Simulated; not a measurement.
# Run report: Sr₂NCl, single-point calculation

The run: single-point calculation of Sr₂NCl (P1, 4 atoms in the cell). Method and program: DFT PBE, scalar-relativistic, plane waves, PAW, no spin polarisation.

The structure derives from an entry of the Crystallography Open Database. Figures and captions count atoms from 1; the log counts them from 0 in places.

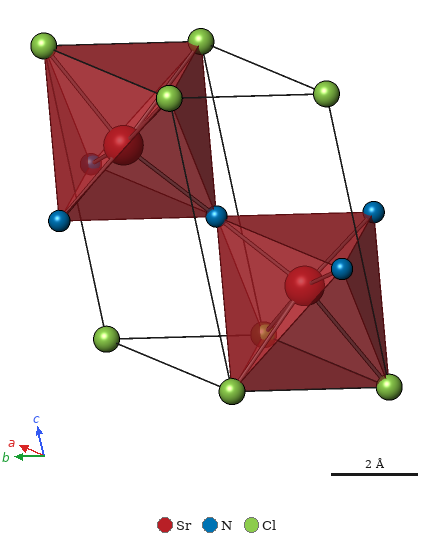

**Figure 1.** The structure as given in the input (polyhedral view of the cell of the calculation, set on other vectors, seen at an oblique angle; polyhedra are completed across the faces of the cell).

**The input**
```yaml
crystal:
  lattice:
    - [-1.9443, 3.3676263852, 0.0]
    - [-3.8886, 0.0, 0.0]
    - [-1.9443, 1.1225421284, 6.9659]
  atoms:
    - { symbol: Sr, position: [0.7692, 0.7306257059, 0.6924] }
    - { symbol: Sr, position: [0.2308, 0.2308, 0.3076] }
    - { symbol: "N", position: [0.5, 0.5, 0.5] }
    - { symbol: Cl, position: [0.0, 0.0, 0.0] }
basis:
  ecutwfc: 420
  fft_grid_basis: typed
kpoints:
  mp_grid: { grid: [9, 9, 8] }
hamiltonian:
  xc: pbe
  pseudopotentials: { kind: paw }
scf:
  occupations: { method: gaussian, width: 0.05 }
output:
  forces: true
  stress: true
  eigenvalues: true
  bader: true
  write_density: true
  volumetric_format: npy
```

Machine: 1 thread of Arm Neoverse V1, 112 GiB of memory available, shared host.

Command:
```bash
dft run input.yaml --threads 1 --pin off --max-ram 2560MiB --backend cpu --events-out ev --progress --plain --runs-dir out
```

**What the program printed**
```
Engine: dft, aarch64-unknown-linux-gnu
Pseudopotentials: kind: paw
Pseudopotential: Sr, paw, valence charge 10, recommended cutoff 420 eV (normal), Sr.paw
Pseudopotential: N, paw, valence charge 5, recommended cutoff 420 eV (normal), N.paw
Pseudopotential: Cl, paw, valence charge 7, recommended cutoff 420 eV (normal), Cl.paw
Functional definition: PBE
  parameter kappa = 0.804
  parameter beta = 0.06672455060314922
  exchange = pbe_x(kappa = kappa, mu = beta*pi^2/3)
  correlation = pbe_c(beta = beta)
Crystal: 4 atoms, lattice volume = 91.221 Å³
Basis set: ecut = 420 eV, 1811 PW (Γ), exchange–correlation on 54×54×100 points (8 copies of the dense FFT grid, shifted against one another)
Bands: 20, of which v1, the nominal top of the filled ones, is band 16 counted from 1 (15 counted from 0)
Symmetry: 1 space group operations
Space group: P1 (ITA 1), of the structure as read, at distance tolerance 4.5e-5 Å
k-points: 325 of 648 (time reversal used)
Non-local potential: Sr, projectors of the file, l = 0: 3, l = 1: 2, l = 2: 2
Non-local potential: N, projectors of the file, l = 0: 2, l = 1: 2, l = 2: 1
Non-local potential: Cl, projectors of the file, l = 0: 2, l = 1: 2, l = 2: 2
PAW form: soft (Blöchl's): semilocal exchange-correlation on the pseudo side does not see the compensation charge
PAW one-centre angular grid: Sr, 110 points (default); XC on 64 Gauss nodes
PAW one-centre angular grid: N, 110 points (default); XC on 64 Gauss nodes
PAW one-centre angular grid: Cl, 110 points (default); XC on 64 Gauss nodes
Initial density: superposition of atomic densities (neutral atoms: chi_scale 0, normalization atom), corrected by the library's trained network
Initial wavefunctions: pseudopotential atomic-orbital guess
Functional: x = pbe(κ = 0.804, μ = 0.2195149727645171), c = pbe(β = 0.06672455060314922)
SCF iter   1: F=—  HF=-8557.595000 eV  |F-HF|=—  |Δ(HF+E_count)|=         —  Δρ=7.43e-4  dr2=2.38e-4  ethr=1.77e-3  ⟨swp⟩=9.7  Hψ=43639  notcnv=0
preconditioner: auto → Resta (q_TF=auto, 2.291 Å⁻¹)  ε∞=3.2  [insulator: Δε(μ)=1.796 eV  Ē_g=13.880 eV  σ=0.050 eV  W_gap=1.00  n_scr=22 (ndim 8)  ℏωp=20.6 eV  f_vac=0.002  D(μ)=0.00/eV (n_scr^D=0)  ε∞_Penn≈3.2]
SCF iter   2: F=—  HF=-8557.596694 eV  |F-HF|=—  |Δ(HF+E_count)|=   1.69e-3  Δρ=4.46e-4  dr2=1.27e-4  ethr=7.43e-7  ⟨swp⟩=3.0  Hψ=18315  notcnv=0
SCF iter   3: F=—  HF=-8557.596828 eV  |F-HF|=—  |Δ(HF+E_count)|=   1.34e-4  Δρ=1.93e-4  dr2=1.89e-5  ethr=3.97e-7  ⟨swp⟩=2.0  Hψ=10489  notcnv=0
SCF iter   4: F=—  HF=-8557.596890 eV  |F-HF|=—  |Δ(HF+E_count)|=   6.22e-5  Δρ=1.53e-4  dr2=2.78e-5  ethr=5.92e-8  ⟨swp⟩=2.0  Hψ=11023  notcnv=0
SCF iter   5: F=—  HF=-8557.596889 eV  |F-HF|=—  |Δ(HF+E_count)|=   6.50e-7  Δρ=3.79e-5  dr2=1.54e-6  ethr=5.92e-8  ⟨swp⟩=2.0  Hψ=8775  notcnv=0
SCF iter   6: F=—  HF=-8557.596890 eV  |F-HF|=—  |Δ(HF+E_count)|=   5.20e-7  Δρ=1.91e-5  dr2=3.65e-7  ethr=4.81e-9  ⟨swp⟩=2.0  Hψ=8450  notcnv=0
SCF iter   7: F=-8557.596890 eV  HF=-8557.596890 eV  |F-HF|=2.62e-8  |Δ(HF+E_count)|=   4.78e-8  Δρ=5.92e-6  dr2=3.68e-8  ethr=3.13e-10  ⟨swp⟩=6.9  Hψ=34273  notcnv=0
SCF 1 converged in 7 iterations: F = -8557.596890 eV  dr2 = 3.68e-8
  greatest PAW one-centre occupation: 0.987 electrons in one spin orbital (limit 2), on the Sr atom at site 0 (counted from 0), in its partial waves of l = 0
SCF converged after 7 iterations
Free energy (F): -8557.596890 eV
Harris-Foulkes:  -8557.596890 eV  (|F-HF|=2.62e-8)
Internal energy: -8557.596890 eV  (E = F + TS)
E sigma→0 (E₀):  -8557.596890 eV
Fermi energy:    8.637752 eV
--- Per-component energies (eV) ---
  E_band       = -164.398474
  E_kinetic    = 783.898702
  E_local      = -1677.373382  (includes V_loc(G=0)·N_el)
  E_nonlocal   = 477.965783
  E_hartree    = 436.668045
  E_xc         = -516.542400
  E_vxc        = -526.043038  (∫ρ·V_xc dr)
  E_paw        = -6175.080096  (= ΣΔE_a)
  E_vpaw       = -96.183107  (= ΣTr[D̂ρ^β])
  E_aug_tail   = 0.000177  (compensation charges beyond the density's cutoff)
  E_ewald      = -1887.133720
  E_smearing   = -0.000000  (= −TS)
  E_closure    = 0.000000  (closes the sum)
  Σ components = -8557.596890   (vs F -8557.596890, Δ=0.00e0)
--- Forces (eV/Å), atoms counted from 1 ---
  atom   1  Sr    -0.40947683     0.02910535    -0.01498155
  atom   2  Sr     0.14352309     0.00782186     0.06433856
  atom   3  N      0.18657622    -0.05416970    -0.07094267
  atom   4  Cl     0.07936893     0.01724330     0.02153915
  max |Σ_I F_I| component: 4.65e-5 eV/Å
--- Stress (GPa, compression-positive) ---
        1.314475       0.273223      -0.809438
        0.273223       1.228063       0.155753
       -0.809438       0.155753       2.137367
  P = ⅓ Tr σ = 1.5600 GPa (15.600 kbar)
--- Band table (eV; the first three rows and the last of 325) ---
  k-point 0: bands = ["-26.2058", "-26.1089", "-9.4157", "-8.1393", "-8.0793", "-8.0659", "-8.0233", "-7.9904", "-7.9573", "-2.7366", "2.6373", "3.7476", "3.7894", "6.7887", "7.4784", "7.5367", "9.7563", "11.2456", "11.9657", "12.0404"]
  k-point 1: bands = ["-26.2054", "-26.1092", "-9.3930", "-8.2854", "-8.1186", "-8.0581", "-7.9959", "-7.9885", "-7.8270", "-2.7440", "2.6524", "3.7495", "3.7920", "6.7085", "7.4647", "7.5238", "9.9097", "11.2201", "12.0136", "12.0839"]
  k-point 2: bands = ["-26.2046", "-26.1101", "-9.3288", "-8.5025", "-8.1203", "-8.0575", "-7.9943", "-7.9883", "-7.6634", "-2.7618", "2.6896", "3.7543", "3.7981", "6.5327", "7.4312", "7.4923", "10.2841", "11.1917", "12.1432", "12.2065"]
  k-point 324: bands = ["-26.1355", "-26.0999", "-8.9913", "-8.7745", "-8.5120", "-8.3137", "-8.1364", "-8.0806", "-7.7202", "-2.5795", "2.4318", "2.9649", "3.3480", "6.7305", "7.5470", "7.6713", "10.5182", "11.6345", "12.2043", "13.0096"]
--- Bader charges: 4 sites ---
  site symbol  charge [e]  shift [e]
     0     Sr      1.3873     0.0001
     1     Sr      1.3901     0.0001
     2      N     -1.9260     0.0001
     3     Cl     -0.8514     0.0000
  estimated error of the sums over rays = 5.1e-4 e
```

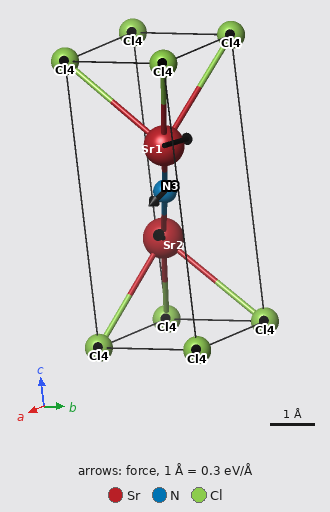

**Figure 2.** Forces on the atoms as black arrows (ball-and-stick view of the cell of the calculation, set on other vectors, seen slightly off an axis; atoms are numbered from 1 in the order of the input). The largest act on Sr1 (0.41 eV/Å); N3 (0.21 eV/Å); Sr2 (0.16 eV/Å). The geometry is not a stationary point of this energy.

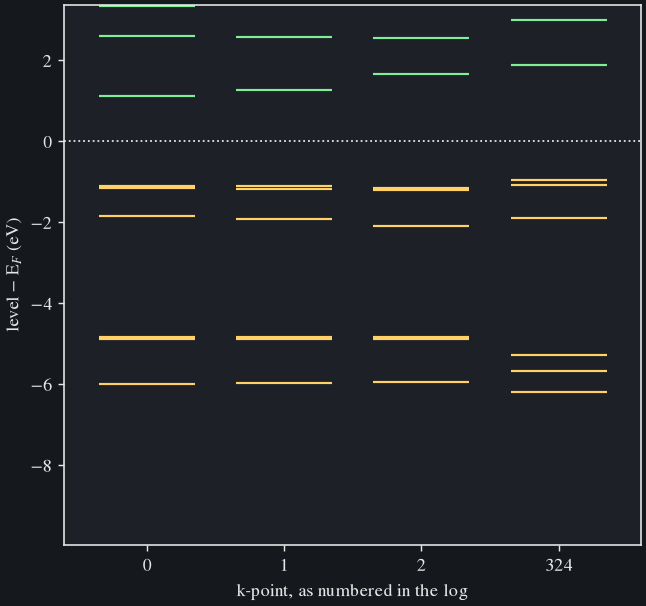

**Figure 3.** Kohn–Sham levels near the Fermi level (dotted) at the few k-points that the log prints; levels within 0.02 eV of each other stand side by side. Among these points the highest filled and lowest empty levels are 2.08 eV apart; the gap on the full mesh, 1.80 eV, has an edge at a point that isn't printed.

**Results in brief**

- outcome: converged
- space group (tolerance 0.01 Å): P1 (1)
- electrons treated: 32
- free energy: −8557.5969 eV
- Fermi energy: 8.638 eV
- gap on the k-point mesh: 1.80 eV
- pressure: 1.56 GPa
- largest force (length of the vector): 0.411 eV/Å
- wall time: 87 s
- peak memory: 0.75 GiB
